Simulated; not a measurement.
## In2Au (Fm-3m): converging λ and the resistivity

Wanted: the sensitivity of the electron–phonon results for In2Au (Fm-3m) to each numerical setting, wrong inputs included.

Main program and level: unnamed code; DFT PBEsol, scalar-relativistic, plane waves, PAW.

**1. The structure**

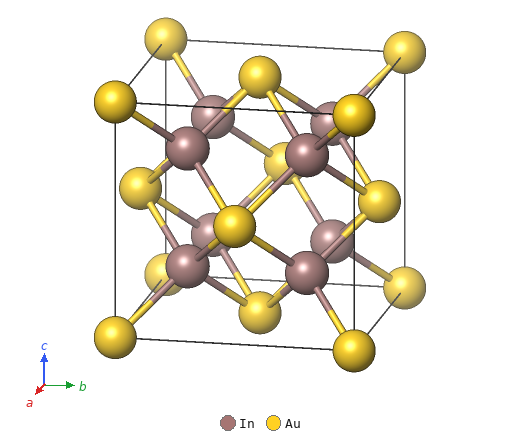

Start, viewed slightly off an axis; indium brown, gold yellow. This picture shows the conventional cell, with its axes. Some periodic images of atoms are drawn too.

Coordinates:

```cif
data_structure
_symmetry_space_group_name_H-M 'Fm-3m'
_symmetry_Int_Tables_number 225
_cell_length_a 6.5020
_cell_length_b 6.5020
_cell_length_c 6.5020
_cell_angle_alpha 90.000
_cell_angle_beta 90.000
_cell_angle_gamma 90.000
_cell_volume 274.88
loop_
_atom_site_label
_atom_site_type_symbol
_atom_site_symmetry_multiplicity
_atom_site_Wyckoff_symbol
_atom_site_fract_x
_atom_site_fract_y
_atom_site_fract_z
_atom_site_occupancy
In1 In 8 c 0.25000 0.75000 0.75000 1
Au1 Au 4 a 0.00000 0.00000 0.00000 1
```

**2. Relaxation**

The structure is brought to rest under this functional.

input.yaml reads:

```yaml
crystal:
  lattice:
    - [0.0, 3.251, 3.251]
    - [3.251, 0.0, 3.251]
    - [3.251, 3.251, 0.0]
  atoms:
    - { symbol: In, position: [0.25, 0.25, 0.25] }
    - { symbol: In, position: [0.75, 0.75, 0.75] }
    - { symbol: Au, position: [0.0, 0.0, 0.0] }
kpoints:
  mp_grid: { grid: [8, 8, 8] }
hamiltonian:
  xc: pbesol
scf:
  occupations: { method: gaussian, width: 0.1 }
output:
  forces: true
  stress: true
  eigenvalues: true
relax:
  adjacent_minimum: "off"
  f_tol: 0.005
  max_steps: 80
  cell: { stress_tol: 0.05 }
```

The run is started by

```
> dft run input.yaml --threads 4 --pin off --max-ram 16384MiB --backend cpu --events-out ev --progress --plain --runs-dir out
```

Numbers of over 12 decimals in the logs are rounded to 6 here.

What it wrote:

```text
[the first part of the log is left out]
  E_paw        = -17731.691646  (= ΣΔE_a)
  E_vpaw       = -966.364455  (= ΣTr[D̂ρ^β])
  E_aug_tail   = 0.001432  (compensation charges beyond the density's cutoff)
  E_ewald      = -4807.277226
  E_core_change = 0.781284  (= ΣΔE_core)
  E_smearing   = -0.001848  (= −TS)
  E_closure    = -0.000000  (closes the sum)
  Σ components = -24058.680220   (vs F -24058.680220, Δ=0.00e0)
--- Forces (eV/Å), atoms counted from 1 ---
  atom   1  In    -0.00000000     0.00000000     0.00000000
  atom   2  In     0.00000000    -0.00000000    -0.00000000
  atom   3  Au    -0.00000000     0.00000000    -0.00000000
  max |Σ_I F_I| component: 2.78e-17 eV/Å
--- Stress (GPa, compression-positive) ---
        0.000128       0.000000       0.000000
        0.000000       0.000128      -0.000000
        0.000000       0.000000       0.000128
  P = ⅓ Tr σ = 0.0001 GPa (0.001 kbar)
--- Band table (eV; the first three rows and the last of 29) ---
  k-point 0: bands = ["-93.8999", "-45.2716", "-45.2716", "-45.2716", "-2.2939", "-2.2939", "-2.1462", "-2.1462", "-2.1462", "-1.8779", "-1.8779", "-1.8779", "-1.6837", "-1.6837", "2.6008", "6.9562", "6.9562", "6.9562", "7.8068", "7.8068", "12.7232", "15.5727", "15.5727", "15.5727", "16.2251", "16.2251", "16.2251"]
  k-point 1: bands = ["-93.8999", "-45.2716", "-45.2716", "-45.2716", "-2.2714", "-2.2714", "-2.1461", "-2.1355", "-2.1355", "-1.8871", "-1.8871", "-1.8820", "-1.7086", "-1.7086", "2.7858", "6.8302", "7.0063", "7.0063", "7.7877", "7.7877", "12.3226", "14.0263", "14.9056", "14.9056", "16.3034", "16.6730", "16.6730"]
  k-point 2: bands = ["-93.8999", "-45.2717", "-45.2716", "-45.2716", "-2.2073", "-2.2073", "-2.1357", "-2.1050", "-2.1050", "-1.9141", "-1.9141", "-1.9036", "-1.7779", "-1.7779", "3.3225", "6.5496", "7.1177", "7.1177", "7.7591", "7.7591", "10.5146", "13.8202", "14.1255", "14.1255", "16.0861", "16.5459", "16.5459"]
  k-point 28: bands = ["-93.8999", "-45.2717", "-45.2717", "-45.2716", "-2.1540", "-2.1540", "-2.1423", "-2.0821", "-1.9953", "-1.9953", "-1.9545", "-1.9032", "-1.8452", "-1.8452", "6.1348", "6.1348", "7.0721", "7.2217", "7.6415", "8.0180", "8.6413", "8.6413", "10.4137", "16.1022", "16.1022", "17.5110", "18.2393"]
--- Relaxed structure (4 steps of the walk, 4 accepted, 1 SCFs on fresh bases) ---
  F+E_penalty+E_count = -24058.68021960 eV   max|allowed force component| = 5.166e-17 eV/Å   (the final SCF, on the basis selected at the relaxed cell)
  cell:  # Å, volume = 69.8712 Å³
    - [0, 3.269059, 3.269059]
    - [3.269059, 0, 3.269059]
    - [3.269059, 3.269059, 0]
  atoms:
    - { symbol: In, position: [0.25, 0.25, 0.25] }
    - { symbol: In, position: [0.75, 0.75, 0.75] }
    - { symbol: Au, position: [0, 0, 0] }
```

Wall time 4.4 s (4 threads of Arm Neoverse V2, shared host); peak memory 0.4 GiB.

Step by step:

```csv
step,energy less that of the first step (eV),largest force component (eV/Å),pressure (GPa),volume (Å³)
1,0.0000,0.0000,1.30,68.72
2,-0.0006,0.0000,-1.01,70.90
3,-0.0042,0.0000,-0.06,69.93
4,-0.0042,0.0000,0.00,69.87
5,-0.0046,0.0000,0.00,69.87
```

The log counts 1 steps on a newly chosen plane-wave basis, not all of them marked here; energy and pressure can jump at such steps.

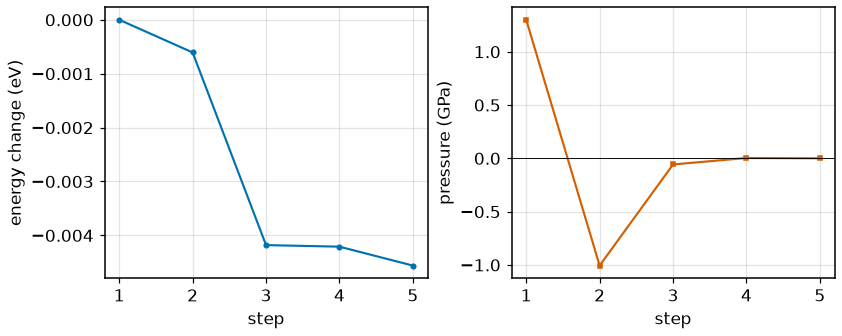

Energy and pressure along the relaxation.

```csv
"conventional cell, symmetrised",before,after,change
a (Å),6.502,6.538,+0.6 %
b (Å),6.502,6.538,+0.6 %
c (Å),6.502,6.538,+0.6 %
volume (Å³/atom),22.91,23.29,+1.7 %
```

The relaxed structure:

```
In Au
1.0
     0.00000    3.26906    3.26906
     3.26906    0.00000    3.26906
     3.26906    3.26906    0.00000
In Au
2 1
Direct
  0.25000 0.25000 0.25000
  0.75000 0.75000 0.75000
  0.00000 0.00000 0.00000
```

Numbers from this step:

```yaml
pressure: 1.28e-4 GPa
volume_per_atom: 23.29 Å³
metallic_on_mesh: yes
gap_on_the_k_mesh: 0 eV
```

The largest force is now zero by symmetry and the largest stress component 1.3e-4 GPa, small enough for phonons.

**3. Electron–phonon run: k mesh 8×8×8**

The k mesh carries the ground state and the response; it alone departs from the middle rung (q 2×2×2, k 6×6×6, scattering 8×8×8, Methfessel–Paxton 0.2 eV or Gaussian 0.15 eV for a magnet, default cutoff).

input.yaml reads:

```yaml
crystal:
  lattice:
    - [0.0, 3.2690589924, 3.2690589924]
    - [3.2690589924, 0.0, 3.2690589924]
    - [3.2690589924, 3.2690589924, 0.0]
  atoms:
    - { symbol: In, position: [0.25, 0.25, 0.25] }
    - { symbol: In, position: [0.75, 0.75, 0.75] }
    - { symbol: Au, position: [0.0, 0.0, 0.0] }
kpoints:
  mp_grid: { grid: [8, 8, 8] }
hamiltonian:
  xc: pbesol
scf:
  occupations: { method: methfessel_paxton, width: 0.2 }
output:
  eigenvalues: true
phonons:
  method: dfpt
  qmesh: [2, 2, 2]
  temperatures: { t_max: 1000, t_step: 50 }
  qpath:
    path:
      - [[0.0, 0.0, 0.0], [0.5, 0.0, 0.5], [0.625, 0.25, 0.625]]
      - [[0.375, 0.375, 0.75], [0.0, 0.0, 0.0], [0.5, 0.5, 0.5], [0.5, 0.25, 0.75], [0.5, 0.0, 0.5]]
    npoints: 10
  electrical_resistivity:
    mesh: [8, 8, 8]
    temperatures: [20.0, 50.0, 80.0, 100.0, 150.0, 200.0, 273.0, 300.0, 400.0, 500.0, 600.0, 800.0]
  superconductivity: { mesh: [8, 8, 8], eliashberg_equations: false }
```

What it wrote:

```text
[...]
Crystal: 3 atoms, lattice volume = 69.871 Å³
Basis set: ecut = 420 eV, 1363 PW (Γ), exchange–correlation on 64×64×64 points (8 copies of the dense FFT grid, shifted against one another)
Bands: 27, of which v1, the nominal top of the filled ones, is band 23 counted from 1 (22 counted from 0)
Symmetry: 48 space group operations
k-points: 29 of 512
[...]
SCF iter   1: F=—  HF=-24058.678757 eV  |F-HF|=—  |Δ(HF+E_count)|=         —  Δρ=3.91e-3  dr2=9.19e-3  ethr=1.77e-3  ⟨swp⟩=5.5  Hψ=3051  notcnv=0
[...]
SCF iter   8: F=-24058.677093 eV  HF=-24058.677093 eV  |F-HF|=3.64e-12  |Δ(HF+E_count)|=  2.18e-11  S|Δr|=    0.00e0  Δρ=2.08e-8  dr2=2.03e-13  ethr=1.00e-12  ⟨swp⟩=7.0  Hψ=4035  notcnv=0
SCF 1 converged in 8 iterations: F = -24058.677093 eV  dr2 = 2.03e-13
[...]
phonons: the bands overlap, so this run is a metal and interpolates without the dipole-dipole term. If the crystal is really an insulator or semiconductor, its LO-TO splitting is missing
NSCF: frozen V_eff on 29 k-points
WARN: eigensolver did not converge (k=27): 1 band(s) unlocked after 20 sweeps at ethr=2.17e-12 eV (storage-precision floor; scheduled 1.00e-12 eV) (lowest unlocked band 26, counted from 0; max residual 7.60e-6 eV among the unlocked bands, 7.60e-6 eV over every band; other slots of this pass that fall short are told together in one closing line; warning suppressed until the next SCF loop or pass starts)
[...]
DFPT response loops at q = (0, 0, 0) (fractional): preconditioner auto → Kerker (q_TF=auto, 2.535 Å⁻¹) (partly filled bands, converged f_vac=0.042); β = 1.00, the filter's whole step (`scf.mixing.beta` (0.50) is not read by the response loops under this deck's `scf.mixing.preconditioner`; to damp them name `kerker` or `kerker_dos`, under which they read `scf.mixing.beta`, and type it under 1.00, their step now; both keys bind the ground state too); Broyden in place of MSR1
[...]
SCF iter   1: F=—  HF=-24058.678757 eV  |F-HF|=—  |Δ(HF+E_count)|=         —  Δρ=3.91e-3  dr2=9.19e-3  ethr=1.77e-3  ⟨swp⟩=5.5  Hψ=3051  notcnv=0
[...]
SCF iter   8: F=-24058.677093 eV  HF=-24058.677093 eV  |F-HF|=3.64e-12  |Δ(HF+E_count)|=  5.82e-11  S|Δr|=    0.00e0  Δρ=2.04e-8  dr2=2.04e-13  ethr=1.00e-12  ⟨swp⟩=3.3  Hψ=2095  notcnv=0
SCF 2 converged in 8 iterations: F = -24058.677093 eV  dr2 = 2.04e-13
[...]
SCF converged after 8 iterations
Stability not checked: this state was not tested for a lower state beside it, because cold or Methfessel-Paxton smearing, or corrected tetrahedra, fill the levels in a way that the test cannot read (fill_not_monotonic; see scf.lower_state_search)
Free energy (F): -24058.677093 eV
[...]
Internal energy: -24058.682572 eV  (E = F + TS)
E sigma→0 (E₀):  -24058.678462 eV
Entropy (-TS):   0.005479 eV (1.826 meV/atom)
Fermi energy:    12.464797 eV
[...]
--- Band table (eV; the first three rows and the last of 29) ---
  k-point 0: bands = [... 19 lower, 7.8066, 12.7233, 15.5727, 15.5727, 15.5727, 16.2249, 16.2249, 16.2249]
  k-point 1: bands = [... 19 lower, 7.7875, 12.3226, 14.0262, 14.9055, 14.9055, 16.3033, 16.6728, 16.6728]
  k-point 2: bands = [... 19 lower, 7.7589, 10.5144, 13.8201, 14.1253, 14.1253, 16.0861, 16.5459, 16.5459]
  k-point 28: bands = [... 19 lower, 8.0177, 8.6412, 8.6412, 10.4136, 16.1022, 16.1022, 17.5109, 18.2391]
--- Phonons (Γ-DFPT): 2 representative perturbations + reference (Σ response iterations 8) ---
  ASR residual: 1.055e-5 → 0.000e0 eV/Å²; symmetrization residual: 2.673e-7 eV/Å²
  ASR residual per site (eV/Å²): 6.19e-6 6.19e-6 1.05e-5
  Γ frequencies (cm⁻¹): 0.00 0.00 0.00 119.06 119.06 119.06 120.60 120.60 120.60
--- Phonons (arbitrary-q DFPT): 3 irreducible q on the 2×2×2 mesh ---
  q = [0.0000, 0.0000, 0.0000] (star 1, of the zone-centre solve; hermiticity 9.43e-8, symmetrization 2.41e-12): -0.00 -0.00 0.00 119.06 119.06 119.06 120.60 120.60 120.60
  q = [0.0000, 0.0000, -0.5000] (star 4, 2 solved perturbations on 150 of 512 k-point pairs; hermiticity 4.21e-6, symmetrization 2.42e-6): 32.88 32.88 79.99 102.08 102.08 121.11 123.62 133.87 133.87
  q = [0.0000, -0.5000, -0.5000] (star 3, 4 solved perturbations in 308 linear systems a pass and spin channel, the states on 95 of 512 k-point pairs; hermiticity 1.93e-8, symmetrization 2.44e-10): 53.88 53.88 76.65 77.91 77.91 90.14 145.62 149.61 149.61
  sum rule: each row above includes the acoustic sum rule's correction from the zone centre's row sums; it moved no ω² by more than (0.12 cm⁻¹)²
  mesh force constants: q→R imaginary residual 3.92e-17; ASR residual 1.055e-5 → 0.000e0 eV/Å²; symmetrization residual 2.665e-15 eV/Å²
  interpolated dispersion: 62 rows × 9 modes
  density of states and harmonic sums: on the 16×16×16 q-mesh, interpolated from the force constants of a 2×2×2 supercell (no non-analytic term)
  largest difference from the sums on the solved wave vectors: F 1.04e-1 eV, S 1.37e-4 and C_V 3.23e-5 eV/K
  zero-point energy: 0.053238 eV/cell   skipped modes (ω ≤ 0): 3   left out of the sums: 8.14e-5 of the cell's modes: C_V's classical limit lies that fraction below 3 k_B per atom; for a crystal, a wire or a layer, F and S can be off by more, and a phonons.interpolated_qmesh denser along its periods is the remedy for the sampling
--- Electrical resistivity: potentials and phonons of a 2×2×2 supercell ---
  scattering by harmonic phonons alone, with no dipole-dipole term; scattering by other electrons, impurities, surfaces and spin disorder is left out, and so is spin–orbit coupling
  the resistivity is that of a variational response, whose dependence on the energy is improved iteratively
  at the Fermi level of each mesh (of a tensor a third of its trace):
           mesh   spin    states/(eV spin)  plasma energy (eV)         λ      λ_tr    ħω_log (meV)
          8×8×8                     0.5292              6.4303    0.4046    0.3673           8.134
          4×4×4                     0.4264              4.9673    0.3356    0.3178           9.137
  resistivity on the deck's mesh, µΩ·cm:
     T (K)       trace/3  mesh converged            xx            yy            zz    lowest order   relaxation time
     20.00     1.2847e-1              no     1.2847e-1     1.2847e-1     1.2847e-1       1.7432e-1         1.5120e-1
     50.00      1.0691e0              no      1.0691e0      1.0691e0      1.0691e0        1.1702e0          1.1667e0
     80.00      2.2700e0              no      2.2700e0      2.2700e0      2.2700e0        2.3620e0          2.4677e0
    100.00      3.0584e0              no      3.0584e0      3.0584e0      3.0584e0        3.1451e0          3.3223e0
    150.00      4.9458e0              no      4.9458e0      4.9458e0      4.9458e0        5.0367e0          5.3690e0
    200.00      6.7562e0              no      6.7562e0      6.7562e0      6.7562e0        6.8636e0          7.3343e0
    273.00      9.3232e0              no      9.3232e0      9.3232e0      9.3232e0        9.4617e0          1.0125e1
    300.00      1.0257e1              no      1.0257e1      1.0257e1      1.0257e1        1.0408e1          1.1142e1
    400.00      1.3672e1              no      1.3672e1      1.3672e1      1.3673e1        1.3871e1          1.4864e1
    500.00      1.7048e1              no      1.7048e1      1.7048e1      1.7048e1        1.7297e1          1.8546e1
    600.00      2.0410e1              no      2.0410e1      2.0410e1      2.0410e1        2.0703e1          2.2213e1
    800.00      2.7123e1              no      2.7123e1      2.7123e1      2.7123e1        2.7508e1          2.9533e1
  mean free path at 20 K (of a tensor a third of its trace): 1348 nm by what each carries, 1023 by the Fermi surface alone
  Hall coefficient in a weak field at 20 K (a third of the trace): 3.218e-10 m³/C (how far it moves between the two finest meshes is not known); by each state's relaxation time: 3.408e-10 m³/C; by a constant relaxation time: 2.257e-11 m³/C
[...]
the resistivity times a path that all electrons share, by the Fermi surface of the deck's mesh alone (a third of the trace): 1.315e-15 Ω·m²
  not converged in the mesh (λ; λ_tr; the resistivity at 20 K by 14.49 %; the resistivity at 50 K by 30.95 %; the resistivity at 80 K by 38.68 %; the resistivity at 100 K by 40.93 %; the resistivity at 150 K by 43.51 %; the resistivity at 200 K by 45.05 %; the resistivity at 273 K by 47.40 %; the resistivity at 300 K by 48.14 %; the resistivity at 400 K by 51.42 %; the resistivity at 500 K by 54.57 %; the resistivity [...]
  vibrations of 8 cells: unjudged by the run; compare a larger repeat
  the changes of the potential over all sites missed a rigid shift's by 0.00 % (the site terms' by 0.07 %)
  at the force constants' own smearing the fine mesh and the k-points of their solves give squared frequencies that differ by 8.9 % of the larger at the most, at (0, -0.5, -0.5)
--- Superconductivity: potentials and phonons of a 2×2×2 supercell ---
  pairing by harmonic phonons, in the closed forms alone; spin fluctuations are left out, and so is spin–orbit coupling
           mesh         λ    ħω_log (meV)  μ* declared at (meV)
          8×8×8    0.4046           8.134               10.584
          4×4×4    0.3356           9.137               11.352
  λ by the species' shares of the modes' patterns: In 0.2422, Au 0.1624
  transition temperature on the deck's mesh (K), isotropic and anisotropic, restricted to the Fermi surface (FSR) and over the full bandwidth (FBW), and the last with the density of states resolved in a narrower window:
        μ*   McMillan   Allen–Dynes      iso. FSR      iso. FBW    aniso. FSR    aniso. FBW  narrow window
      0.08      0.650         0.662             -             -             -             -              -
      0.10      0.423         0.430             -             -             -             -              -
      0.12      0.253         0.257             -             -             -             -              -
      0.13      0.188         0.191             -             -             -             -              -
      0.14      0.135         0.137             -             -             -             -              -
      0.16      0.062         0.063             -             -             -             -              -
      0.20      0.006         0.006             -             -             -             -              -
  not judged without the Eliashberg equations: between neighbouring meshes, the two finest first, λ moves by 17.07 %
  vibrations of 8 cells: unjudged by the run; compare a larger repeat
[...]
```

Elapsed: 1.8 min, on 4 threads; peak memory 2.3 GiB.

This step gave:

| Quantity | Value |
| --- | --- |
| zero point energy | 0.05324 eV/cell |
| share of imaginary modes in the plain interpolation between solved wavevectors | 0 |
| highest frequency, solved or plainly interpolated | 153 cm⁻¹ |
| Debye temperature (second moment) | 191 K |
| resistivity at 300 K | 10.26 μΩ cm |
| coupling constant λ | 0.4046 |
| density of states at the Fermi level | 0.5292 states/eV a spin and cell |
| log mean phonon energy ħω_log | 8.134 meV |
| transport coupling constant λ_tr | 0.3673, 0.3673, 0.3673 (xx, yy, zz) |
| Drude plasma energy | 6.43, 6.43, 6.43 eV (xx, yy, zz) |
| resistivity times mean free path | 13.15, 13.15, 13.15 × 10⁻¹⁶ Ω m² (xx, yy, zz) |
| second-moment phonon energy ħω₂ | 10.58 meV |

Solved on the 2×2×2 mesh alone; all other wavevectors are interpolated. The phonon branches at the labelled points (cm⁻¹):

```csv
point,branch 1,branch 2,branch 3,branch 4,branch 5,branch 6,branch 7,branch 8,branch 9
Γ,0,0,0,119,119,119,121,121,121
X,54,54,77,78,78,90,146,150,150
U,49,62,65,77,85,112,137,145,148
jump to K,49,62,65,77,85,112,137,145,148
Γ,0,0,0,119,119,119,121,121,121
L,33,33,80,102,102,121,124,134,134
W,59,60,60,74,80,127,127,140,153
X,54,54,77,78,78,90,146,150,150
```

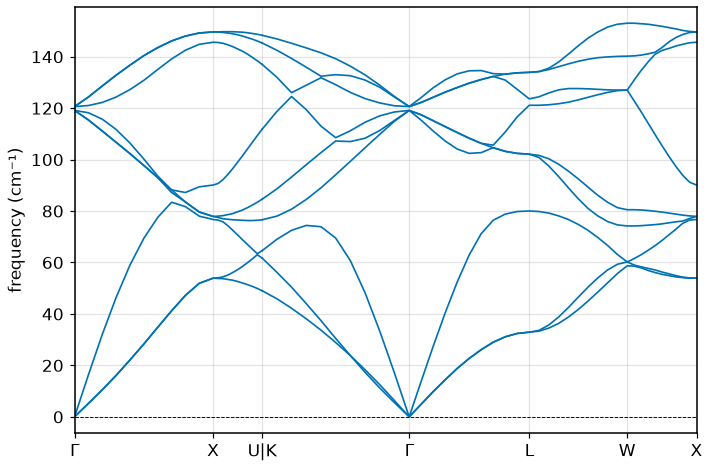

Phonon branches along the path.

The Eliashberg function α²F has structure finer than the step of the table below, so its rows give means over 1 meV, whole bins alone (the curve runs from 0.073 to 18.6 meV). Peaks (meV: height): α²F 5.6: 0.144, 9.1: 0.211, 12.2: 0.190, 16.9: 0.381; α²F tr 6.3: 0.136, 9.1: 0.205, 12.2: 0.167, 17.0: 0.409.

Table of Eliashberg function α²F by phonon energy; means over each step:

```csv
phonon energy (meV),α²F,α²F tr
1,4.4e-4,1.7e-4
2,0.00649,0.00284
3,0.0239,0.0130
4,0.0804,0.0615
5,0.141,0.122
6,0.134,0.131
7,0.0744,0.0740
8,0.0352,0.0298
9,0.127,0.122
10,0.0744,0.0843
11,0.114,0.116
12,0.170,0.152
13,0.162,0.125
14,0.103,0.0846
15,0.0544,0.0529
16,0.164,0.154
17,0.310,0.332
18,0.134,0.153
```

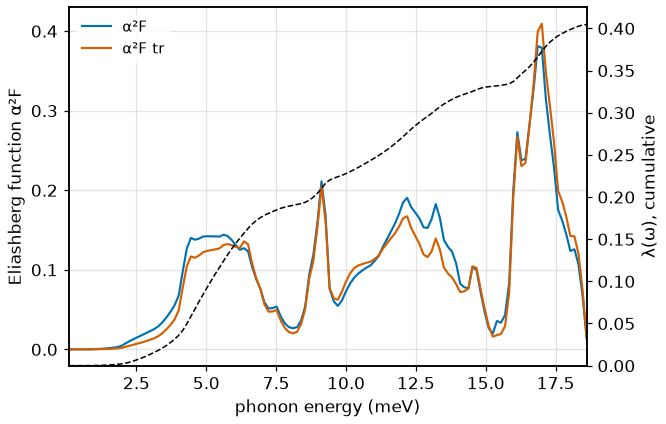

Eliashberg function α²F against phonon energy. The dashed line is the running λ.

Phonon-limited, linearised Boltzmann equation on a 8x8x8 mesh. The resistivity, along x by temperature:

```csv
temperature (K),"resistivity, along x (μΩ cm)"
20,0.129
50,1.07
80,2.27
100,3.06
150,4.95
200,6.76
273,9.32
300,10.3
400,13.7
500,17.1
600,20.4
800,27.1
```

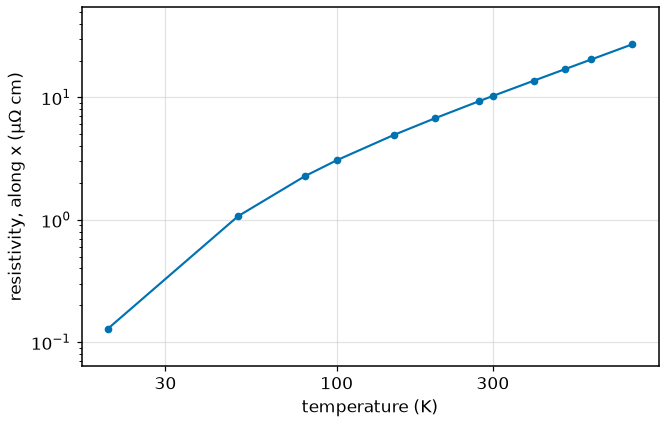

Resistivity, along x, plotted against temperature.

Resistivity, by row:

```csv
T (K),ρ_xx (μΩ cm),ρ_yy,ρ_zz,"ρ by Ziman's lowest order, mean","ρ by relaxation times, mean",within 2 % of the coarser mesh
20,0.1285,0.1285,0.1285,0.1743,0.1512,no
50,1.069,1.069,1.069,1.17,1.167,no
80,2.27,2.27,2.27,2.362,2.468,no
100,3.058,3.058,3.058,3.145,3.322,no
150,4.946,4.946,4.946,5.037,5.369,no
200,6.756,6.756,6.756,6.864,7.334,no
273,9.323,9.323,9.323,9.462,10.13,no
300,10.26,10.26,10.26,10.41,11.14,no
400,13.67,13.67,13.67,13.87,14.86,no
500,17.05,17.05,17.05,17.3,18.55,no
600,20.41,20.41,20.41,20.7,22.21,no
800,27.12,27.12,27.12,27.51,29.53,no
```

[end of part 1 of 7]

[Logs are printed without paths, hosts, clocks, repeated set-up lines and the standing remarks that a program may print on its own settings, such as how far it seeks lower states.]

[Hosts, paths, dates, database ids (printed as entryN), source tags and the programs' standing remarks are cut or masked in the printed files.]
